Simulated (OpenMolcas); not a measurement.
## Multiconfigurational calculation for Mn³⁺

Mn³⁺, among 6 point charges of −1.3 e at 2.02 Å, trigonal antiprism (D3d), axial distortion 0.93, whose field is part of the energies. Computed at this level: state-averaged SS-CASPT2, IPEA shift 0.25, imaginary shift 0.1 hartree, closed shells 3s 3p correlated, active space 4 electrons in the shell 3d, basis ANO-RCC-VTZP, DKH2 scalar Hamiltonian, spin-orbit coupling by RASSI with atomic mean-field integrals (OpenMolcas).

## Input
```
&GATEWAY
Coord
1

Mn 0.0 0.0 0.0
Basis=ANO-RCC-VTZP
Group=XYZ
NoMove
AngMom=0.0 0.0 0.0
AMFI
XField
3 Angstrom 0
0.000000 1.567705 1.273852 -1.300000
1.357673 -0.783853 1.273852 -1.300000
1.357673 0.783853 -1.273852 -1.300000
&SEWARD
&RASSCF
FileOrb=start.orb
Symmetry=1
Spin=5
nActEl=4 0 0
Inactive=3 6
Ras2=5 0
CIRoot=5 5 1
SDav=5
CIMx=300
Iter=120 100
PrWF=0.3
OrbListing=Nothing
MaxOrb=0
>>> COPY $Project.JobIph JOB001
&RASSCF
FileOrb=start.orb
Symmetry=1
Spin=3
nActEl=4 0 0
Inactive=3 6
Ras2=5 0
CIRoot=45 45 1
SDav=45
CIMx=300
Iter=120 100
PrWF=0.3
OrbListing=Nothing
MaxOrb=0
>>> COPY $Project.JobIph JOB002
&RASSCF
FileOrb=start.orb
Symmetry=1
Spin=1
nActEl=4 0 0
Inactive=3 6
Ras2=5 0
CIRoot=50 50 1
SDav=50
CIMx=300
Iter=120 100
PrWF=0.3
OrbListing=Nothing
MaxOrb=0
>>> COPY $Project.JobIph JOB003
&RASSI
NrOfJobIphs=3 5 45 50
1 2 3 4 5
1 2 3 4 5 6 7 8 9 10 11 12 13 14 15 16 17 18 19 20 21 22 23 24 25 26 27
28 29 30 31 32 33 34 35 36 37 38 39 40 41 42 43 44 45
1 2 3 4 5 6 7 8 9 10 11 12 13 14 15 16 17 18 19 20 21 22 23 24 25 26 27
28 29 30 31 32 33 34 35 36 37 38 39 40 41 42 43 44 45 46 47 48 49 50
IphNames
JOB001
JOB002
JOB003
EJob
SpinOrbit
DIPRint=1.0
SOCoupling=1000.0
Subsets=2
Property=9
'ANGMOM' 1 'ANGMOM' 2 'ANGMOM' 3 'MLTPL  1' 1 'MLTPL  1' 2 'MLTPL  1' 3
'AMFI' 1 'AMFI' 2 'AMFI' 3
SOProperty=3
'ANGMOM' 1 'ANGMOM' 2 'ANGMOM' 3
>>> COPY JOB001 $Project.JobIph
&CASPT2
Multistate=5 1 2 3 4 5
NoMult
Frozen=2 3
IPEA=0.25
Imaginary=0.1
MaxIter=60
WThr=0.0 0.3 0.05
PrWF=0.5
NoMix
>>> COPY JOB002 $Project.JobIph
&CASPT2
Multistate=45 1 2 3 4 5 6 7 8 9 10 11 12 13 14 15 16 17 18 19 20 21 22
23 24 25 26 27 28 29 30 31 32 33 34 35 36 37 38 39 40 41 42 43 44 45
NoMult
Frozen=2 3
IPEA=0.25
Imaginary=0.1
MaxIter=60
WThr=0.0 0.3 0.05
PrWF=0.5
NoMix
>>> COPY JOB003 $Project.JobIph
&CASPT2
Multistate=50 1 2 3 4 5 6 7 8 9 10 11 12 13 14 15 16 17 18 19 20 21 22
23 24 25 26 27 28 29 30 31 32 33 34 35 36 37 38 39 40 41 42 43 44 45 46
47 48 49 50
NoMult
Frozen=2 3
IPEA=0.25
Imaginary=0.1
MaxIter=60
WThr=0.0 0.3 0.05
PrWF=0.5
NoMix
```

The file start.orb holds starting orbitals from an earlier step. A driver script formed the levels outside the program, from RASSI's spin-orbit matrix and the CASPT2 energies (for multi-state variants, the effective Hamiltonian), averaged over the components of each term or state. The log and the time are those of the CASPT2 step.

Run as:
```bash
OMP_NUM_THREADS=1 MOLCAS_MEM=1689 MOLCAS_PROJECT=a pymolcas a.inp > a.log  # once for each step of the input, in one work folder
```

## The program's output (extracts)
```
--- CASPT2 ---
Orbital specifications:
      -----------------------

      Symmetry species                           1   2
                                                ag  au
      Frozen orbitals                            2   3
      Inactive orbitals                          1   3
      Active orbitals                            5   0
      Secondary orbitals                        22  23
      Deleted orbitals                           0   0
      Number of basis functions                 30  29
Type of calculation                        SS-CASPT2
      Fock operator                              state-specific
      IPEA shift                                 0.25
      Real shift                                 0.00
      Imaginary shift                            0.10
      The input orbitals will be transformed to quasi-canonical
Reference energy:       -1161.5475197406
      E2 (Non-variational):      -0.3693998288
      Shift correction:          -0.0000723820
      E2 (Variational):          -0.3694722108
      Total energy:           -1161.9169919514
      Residual norm:              0.0000004409
      Reference weight:           0.95593
      Contributions to the CASPT2 correlation energy
      Active & Virtual Only:         -0.0450008832
      One Inactive Excited:          -0.1861073919
      Two Inactive Excited:          -0.1382915538
Reference energy:       -1161.5475197120
      E2 (Non-variational):      -0.3693230312
      Shift correction:          -0.0000721425
      E2 (Variational):          -0.3693951737
      Total energy:           -1161.9169148857
      Residual norm:              0.0000004014
      Reference weight:           0.95596
      Contributions to the CASPT2 correlation energy
      Active & Virtual Only:         -0.0449478954
      One Inactive Excited:          -0.1861016072
      Two Inactive Excited:          -0.1382735286
::    CASPT2 Root  1     Total energy:  -1161.91699195
::    CASPT2 Root  2     Total energy:  -1161.91691489
::    CASPT2 Root  3     Total energy:  -1161.90931989
::    CASPT2 Root  4     Total energy:  -1161.90272139
::    CASPT2 Root  5     Total energy:  -1161.90282559
--- CASPT2 ---
Orbital specifications:
      -----------------------

      Symmetry species                           1   2
                                                ag  au
      Frozen orbitals                            2   3
      Inactive orbitals                          1   3
      Active orbitals                            5   0
      Secondary orbitals                        22  23
      Deleted orbitals                           0   0
      Number of basis functions                 30  29
Type of calculation                        SS-CASPT2
      Fock operator                              state-specific
      IPEA shift                                 0.25
      Real shift                                 0.00
      Imaginary shift                            0.10
      The input orbitals will be transformed to quasi-canonical
Reference energy:       -1161.4444181882
      E2 (Non-variational):      -0.3764624017
      Shift correction:          -0.0000865896
      E2 (Variational):          -0.3765489913
      Total energy:           -1161.8209671795
      Residual norm:              0.0000008443
      Reference weight:           0.95440
      Contributions to the CASPT2 correlation energy
      Active & Virtual Only:         -0.0493722947
      One Inactive Excited:          -0.1923163338
      Two Inactive Excited:          -0.1347737731
Reference energy:       -1161.4444181846
      E2 (Non-variational):      -0.3764259429
      Shift correction:          -0.0000865947
      E2 (Variational):          -0.3765125377
      Total energy:           -1161.8209307223
      Residual norm:              0.0000008322
      Reference weight:           0.95441
      Contributions to the CASPT2 correlation energy
      Active & Virtual Only:         -0.0493881646
      One Inactive Excited:          -0.1922797610
      Two Inactive Excited:          -0.1347580173
::    CASPT2 Root  1     Total energy:  -1161.82096718
::    CASPT2 Root  2     Total energy:  -1161.82093072
::    CASPT2 Root  3     Total energy:  -1161.81855718
::    CASPT2 Root  4     Total energy:  -1161.81746988
::    CASPT2 Root  5     Total energy:  -1161.81714195
::    CASPT2 Root  6     Total energy:  -1161.81511483
::    CASPT2 Root  7     Total energy:  -1161.81511227
::    CASPT2 Root  8     Total energy:  -1161.81629607
::    CASPT2 Root  9     Total energy:  -1161.81415246
::    CASPT2 Root 10     Total energy:  -1161.81473620
::    CASPT2 Root 11     Total energy:  -1161.81468098
::    CASPT2 Root 12     Total energy:  -1161.81083320
::    CASPT2 Root 13     Total energy:  -1161.81101046
::    CASPT2 Root 14     Total energy:  -1161.81051273
::    CASPT2 Root 15     Total energy:  -1161.80526777
::    CASPT2 Root 16     Total energy:  -1161.80529283
::    CASPT2 Root 17     Total energy:  -1161.80525056
::    CASPT2 Root 18     Total energy:  -1161.80437124
::    CASPT2 Root 19     Total energy:  -1161.79836836
::    CASPT2 Root 20     Total energy:  -1161.79528559
::    CASPT2 Root 21     Total energy:  -1161.79531763
::    CASPT2 Root 22     Total energy:  -1161.79316733
::    CASPT2 Root 23     Total energy:  -1161.79254316
::    CASPT2 Root 24     Total energy:  -1161.79266228
::    CASPT2 Root 25     Total energy:  -1161.79276935
::    CASPT2 Root 26     Total energy:  -1161.78941526
::    CASPT2 Root 27     Total energy:  -1161.78942591
::    CASPT2 Root 28     Total energy:  -1161.78556295
::    CASPT2 Root 29     Total energy:  -1161.78460578
::    CASPT2 Root 30     Total energy:  -1161.78450599
--- CASPT2 ---
Orbital specifications:
      -----------------------

      Symmetry species                           1   2
                                                ag  au
      Frozen orbitals                            2   3
      Inactive orbitals                          1   3
      Active orbitals                            5   0
      Secondary orbitals                        22  23
      Deleted orbitals                           0   0
      Number of basis functions                 30  29
Type of calculation                        SS-CASPT2
      Fock operator                              state-specific
      IPEA shift                                 0.25
      Real shift                                 0.00
      Imaginary shift                            0.10
      The input orbitals will be transformed to quasi-canonical
Reference energy:       -1161.3910595910
      E2 (Non-variational):      -0.3810807759
      Shift correction:          -0.0000855246
      E2 (Variational):          -0.3811663005
      Total energy:           -1161.7722258915
      Residual norm:              0.0000006273
      Reference weight:           0.95371
      Contributions to the CASPT2 correlation energy
      Active & Virtual Only:         -0.0504755914
      One Inactive Excited:          -0.1989407690
      Two Inactive Excited:          -0.1316644156
Reference energy:       -1161.3910595787
      E2 (Non-variational):      -0.3808757704
      Shift correction:          -0.0000854161
      E2 (Variational):          -0.3809611865
      Total energy:           -1161.7720207652
      Residual norm:              0.0000006114
      Reference weight:           0.95374
      Contributions to the CASPT2 correlation energy
      Active & Virtual Only:         -0.0504056986
      One Inactive Excited:          -0.1988800823
      Two Inactive Excited:          -0.1315899894
::    CASPT2 Root  1     Total energy:  -1161.77222589
::    CASPT2 Root  2     Total energy:  -1161.77202077
::    CASPT2 Root  3     Total energy:  -1161.77142212
::    CASPT2 Root  4     Total energy:  -1161.77142853
::    CASPT2 Root  5     Total energy:  -1161.77083236
::    CASPT2 Root  6     Total energy:  -1161.76906363
::    CASPT2 Root  7     Total energy:  -1161.77027508
::    CASPT2 Root  8     Total energy:  -1161.76971196
::    CASPT2 Root  9     Total energy:  -1161.77197022
::    CASPT2 Root 10     Total energy:  -1161.77224724
::    CASPT2 Root 11     Total energy:  -1161.76996735
::    CASPT2 Root 12     Total energy:  -1161.76542331
::    CASPT2 Root 13     Total energy:  -1161.76546827
::    CASPT2 Root 14     Total energy:  -1161.76026308
::    CASPT2 Root 15     Total energy:  -1161.75897596
::    CASPT2 Root 16     Total energy:  -1161.75874267
::    CASPT2 Root 17     Total energy:  -1161.76086643
::    CASPT2 Root 18     Total energy:  -1161.76080249
::    CASPT2 Root 19     Total energy:  -1161.74769155
::    CASPT2 Root 20     Total energy:  -1161.74781086
::    CASPT2 Root 21     Total energy:  -1161.75005950
::    CASPT2 Root 22     Total energy:  -1161.74993293
::    CASPT2 Root 23     Total energy:  -1161.74255563
::    CASPT2 Root 24     Total energy:  -1161.73540356
::    CASPT2 Root 25     Total energy:  -1161.73488492
::    CASPT2 Root 26     Total energy:  -1161.72328177
::    CASPT2 Root 27     Total energy:  -1161.72355189
::    CASPT2 Root 28     Total energy:  -1161.71693137
::    CASPT2 Root 29     Total energy:  -1161.70575286
::    CASPT2 Root 30     Total energy:  -1161.70508487
```

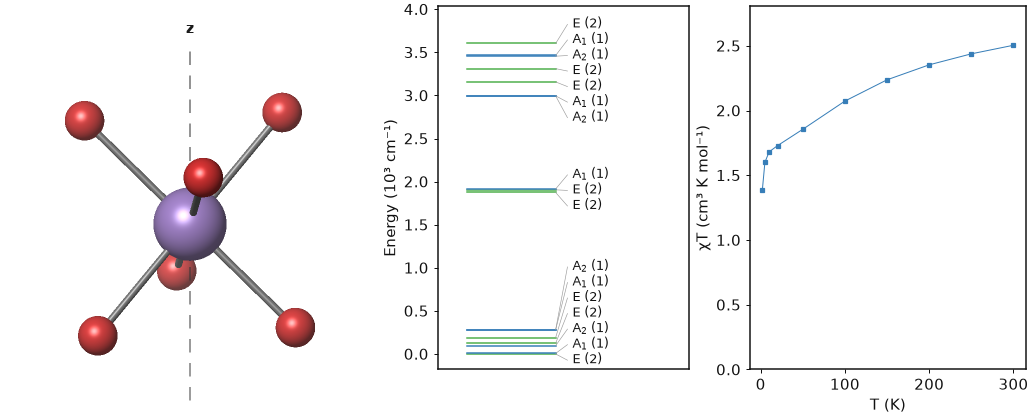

*Mn³⁺ (3d⁴) among 6 point charges of −1.3 e at 2.02 Å, arranged as: trigonal antiprism (D3d), axial distortion 0.93, with its levels and susceptibility. Labels give the representation in O, Td, D4 or D3 as the site allows (double group for half-integer spin) where it could be assigned and, in brackets, the degeneracy; spin-free states, where drawn, share the zero of the spin-orbit levels. Powder susceptibility by Van Vleck's formula.*

The ground level is E, doubly degenerate, 100 % from states of spin multiplicity 5. Its principal g values are 0.00, 0.00 and 5.96, easy-axis. The next level lies at 6.6 cm⁻¹ (A₁). χT is 1.39 cm³ K mol⁻¹ at 2 K and 2.50 at 300 K, an effective moment of 4.48 μB.

## Results in brief

| quantity | value |
| --- | --- |
| outcome | converged |
| energy of the lowest spin-free term | −1161.91695 hartree |
| energy of the lowest spin-orbit level | −1161.91783 hartree |
| CASPT2 correlation energy | −0.3694 hartree |
| largest spread among components of a term | 161.7 cm⁻¹ |
| lowest reference weight | 0.940 |
| hardware | 1 thread of Arm Neoverse V2, 24 GiB of memory available, shared host |
| wall time | 11 s |

## Notes

The components of ¹E, which symmetry makes degenerate, are split by 162 cm⁻¹ in CASPT2, and those of 8 more by over 50 cm⁻¹. This is an artefact; the levels of such states rest on averages and are uncertain by about as much. Caveats: point charges lack covalency, field too small at true ligand charges; small active space favours high spin, ground spin may be wrong.
